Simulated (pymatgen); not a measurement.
# X-ray powder lines of Fe₇Mo₆

Fe₇Mo₆ in the trigonal space group R3̄m, with a = 4.740 Å and c = 26.003 Å. This is a computed pattern, not a measured one: kinematic X-ray intensities for Co Kα radiation (1.7903 Å) from 0° to 75°, with B factors of 1.1 to 1.2 Å² and neutral spherical atoms. Only the 25 strongest lines are included.

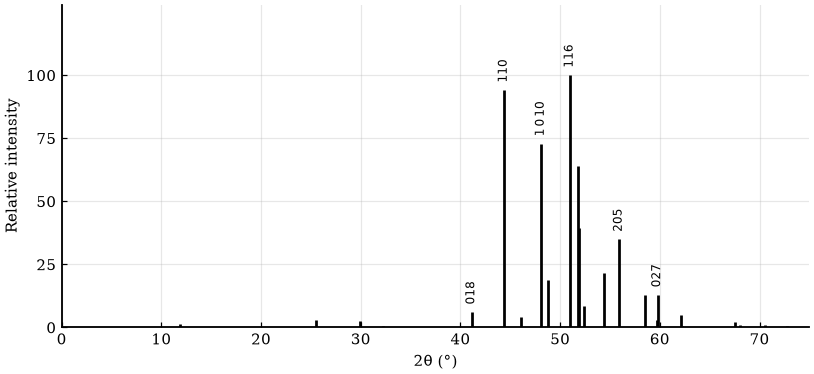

The highest line, (116), stands at 2θ = 50.99° (d = 2.079 Å). The next strongest, (110) at 44.38°, reaches 94 % of it. (0 1 11) and (021) lie only 0.06° apart near 51.8°, so a laboratory diffractometer would show them as one peak. Towards low angles the pattern ends with (003) at 11.86°, from planes 8.668 Å apart.

The nine strongest lines:

| 2θ (°) | d (Å) | hkl | planes | relative intensity |
| --- | --- | --- | --- | --- |
| 44.38 | 2.370 | 110 | 6 | 94 |
| 48.09 | 2.197 | 1 0 10 | 6 | 73 |
| 48.80 | 2.167 | 0 0 12 | 2 | 19 |
| 50.99 | 2.079 | 116 | 12 | 100 |
| 51.82 | 2.049 | 0 1 11 | 6 | 64 |
| 51.88 | 2.046 | 021 | 6 | 39 |
| 54.43 | 1.957 | 024 | 6 | 22 |
| 55.92 | 1.909 | 205 | 6 | 35 |
| 59.77 | 1.797 | 027 | 6 | 13 |

Measured cost: 1.6 s on 1 thread of Arm Neoverse V1, shared host (pymatgen, X-ray powder pattern, Fe7Mo6).
